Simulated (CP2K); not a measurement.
## A series of single points on Ni

System: Ni (Fm-3m, 1 atom in the cell).
Method: Kohn-Sham DFT of a periodic cell, LDA, GTH-PADE with UZH-TZVP basis (short-range sets on d metals), spin-polarised (CP2K 2026.2).

The 6 runs differ only in the geometry, by an even scaling of the cell at fixed fractional positions. The structure derives from a Materials Project entry.

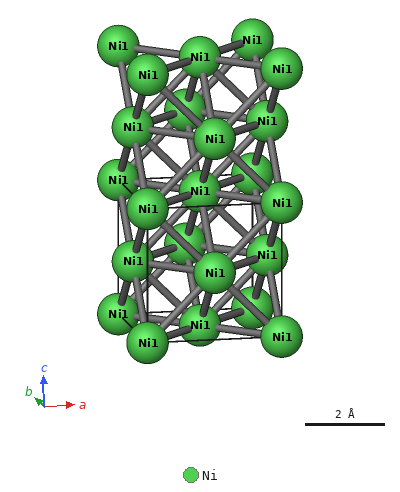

Figure 1. The structure of run 4 (ball-and-stick view of the cell 4 times as large as that of the calculation, set on its symmetry axes, repeated 1 × 1 × 2, seen slightly off an axis; atoms are numbered from 1 in the order of the input). An atom can appear more than once, as a periodic image.

**Input of run 4**
```
&GLOBAL
  PROJECT ni_eos
  RUN_TYPE ENERGY_FORCE
  PRINT_LEVEL LOW
&END GLOBAL
&FORCE_EVAL
  METHOD QS
  STRESS_TENSOR ANALYTICAL
  &DFT
    BASIS_SET_FILE_NAME BASIS_MOLOPT_UCL
    POTENTIAL_FILE_NAME GTH_POTENTIALS
    UKS T
    MULTIPLICITY 3
    WFN_RESTART_FILE_NAME previous-RESTART.kp
    &MGRID
      CUTOFF 600
      REL_CUTOFF 60
      NGRIDS 5
    &END MGRID
    &QS
      METHOD GPW
      EPS_DEFAULT 1.0E-9
    &END QS
    &KPOINTS
      SCHEME MONKHORST-PACK 13 13 13
      GAMMA_CENTERED T
      SYMMETRY T
      SYMMETRY_BACKEND SPGLIB
    &END KPOINTS
    &SCF
      SCF_GUESS RESTART
      EPS_SCF 1.0E-6
      MAX_SCF 150
      ADDED_MOS 11 13
      CHOLESKY OFF
      EPS_EIGVAL 1.0E-7
      &DIAGONALIZATION ON
        ALGORITHM STANDARD
      &END DIAGONALIZATION
      &MIXING ON
        METHOD PULAY_MIXING
        ALPHA 0.4
        BETA 1.5
        NBUFFER 6
      &END MIXING
      &SMEAR ON
        METHOD FERMI_DIRAC
        ELECTRONIC_TEMPERATURE 1160.45
      &END SMEAR
    &END SCF
    &XC
      &XC_FUNCTIONAL
        &LDA_X
        &END LDA_X
        &LDA_C_PW
        &END LDA_C_PW
      &END XC_FUNCTIONAL
    &END XC
    &PRINT
      &KPOINTS ON
      &END KPOINTS
      &MULLIKEN ON
      &END MULLIKEN
      &MO ON
        ENERGIES T
        OCCUPATION_NUMBERS T
        &EACH
          QS_SCF 0
        &END EACH
        ADD_LAST NUMERIC
      &END MO
    &END PRINT
  &END DFT
  &SUBSYS
    &CELL
      A 2.4735731865 0.0000000000 0.0000000000
      B 1.2367865932 2.1421772176 0.0000000000
      C 1.2367865932 0.7140590726 2.0196640494
      PERIODIC XYZ
    &END CELL
    &COORD
      SCALED
      Ni  0.0000000000 0.0000000000 0.0000000000
    &END COORD
    &KIND Ni
      BASIS_SET TZVP-MOLOPT-SR-GTH-q18
      POTENTIAL GTH-PADE-q18
      MAGNETIZATION 1.0
    &END KIND
    &PRINT
      &ATOMIC_COORDINATES ON
      &END ATOMIC_COORDINATES
      &CELL ON
      &END CELL
    &END PRINT
  &END SUBSYS
  &PRINT
    &FORCES ON
    &END FORCES
    &STRESS_TENSOR ON
    &END STRESS_TENSOR
  &END PRINT
&END FORCE_EVAL
```

Command:
```bash
OMP_NUM_THREADS=1 cp2k.psmp -i ni_eos.inp -o ni_eos.out
```

Lattice vectors (Å) and fractional positions of run 4:
```
   2.473573    0.000000    0.000000
   1.236787    2.142177    0.000000
   1.236787    0.714059    2.019664
Ni  0.000000  0.000000  0.000000
```

Run 3 differs from it as follows:
```diff
-      A 2.4735731865 0.0000000000 0.0000000000
-      B 1.2367865932 2.1421772176 0.0000000000
-      C 1.2367865932 0.7140590726 2.0196640494
+      A 2.4408067696 0.0000000000 0.0000000000
+      B 1.2204033847 2.1138006682 0.0000000000
+      C 1.2204033847 0.7046002228 1.9929103820
```

**Results, with one run withheld**

| run | volume per atom (Å³) | free energy per atom, from the lowest run given (meV) | pressure (GPa) |
| --- | --- | --- | --- |
| 1 | 9.862 | 1.04 | 3.70 |
| 2 | 10.072 | 0.00 | −2.00 |
| 3 | 10.282 | ? | ? |
| 4 | 10.702 | 35.95 | −15.46 |
| 5 | 10.912 | 58.54 | −18.95 |
| 6 | 11.122 | 85.42 | −22.03 |

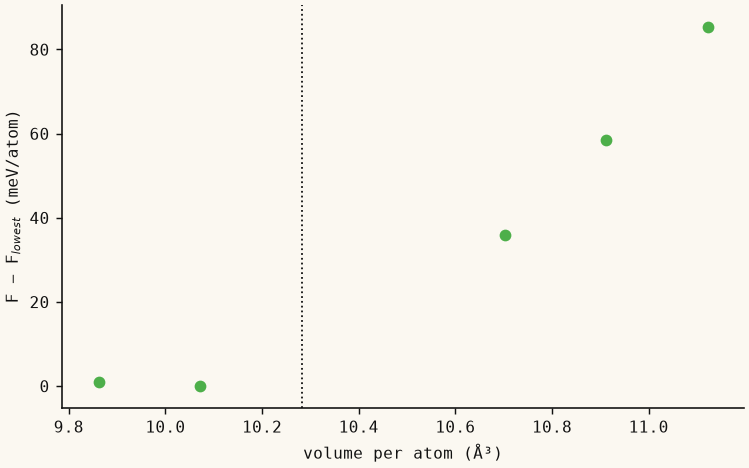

Figure 2. Free energy per atom of the runs given; the dotted line marks run 3.

Fit the runs given and predict run 3.

A cubic polynomial in V^(−2/3) (the Birch–Murnaghan form), fitted to the 5 runs given, misses them by under 0.01 meV per atom. With x = V^(−2/3) − 0.20835 Å⁻², it reads F = 19.911 − 5654.8 x + 3.8617e+05 x² + 8.1195e+05 x³ (meV per atom). At run 3 it gives 6.00 meV per atom, and the run itself gives 5.99. The slope of the fit gives a pressure −dF/dV of −7.05 GPa there, and the run prints −7.04 GPa. The fit has its minimum at 9.995 Å³ per atom, where V d²F/dV² gives 267 GPa: the bulk modulus at this level, since symmetry fixes the shape and the positions.

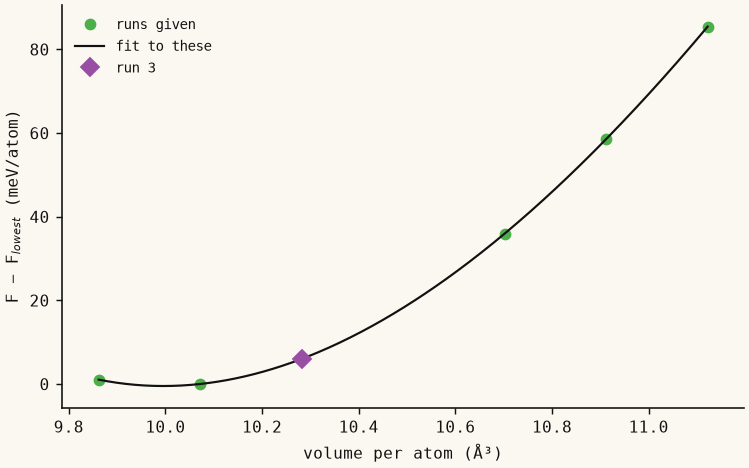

Figure 3. The fit and the withheld run.

**Some lines of the output (run 3)**
```
[...]
 CELL| Volume [angstrom^3]:                                            10.282180
 CELL_REF| Volume [angstrom^3]:                                        10.282180
                        Smear method:                                FERMI_DIRAC
  Step     Update method      Time    Convergence         Total energy    Change
  Fermi energy:                                                 0.49379090969542
  Total energy:                                              -169.24490126182033
  Total energy (extrapolated to T->0):                       -169.24399716376067
 MO| E(Fermi):            0.493791 a.u.         13.436734 eV
```

Timing: 6 timed runs behind this (LDA single point) took 3.4 to 6.1 min of wall time each (median 4.2 min), on one thread of Intel Xeon Platinum 8375C (Ice Lake). The hosts were shared with other jobs.
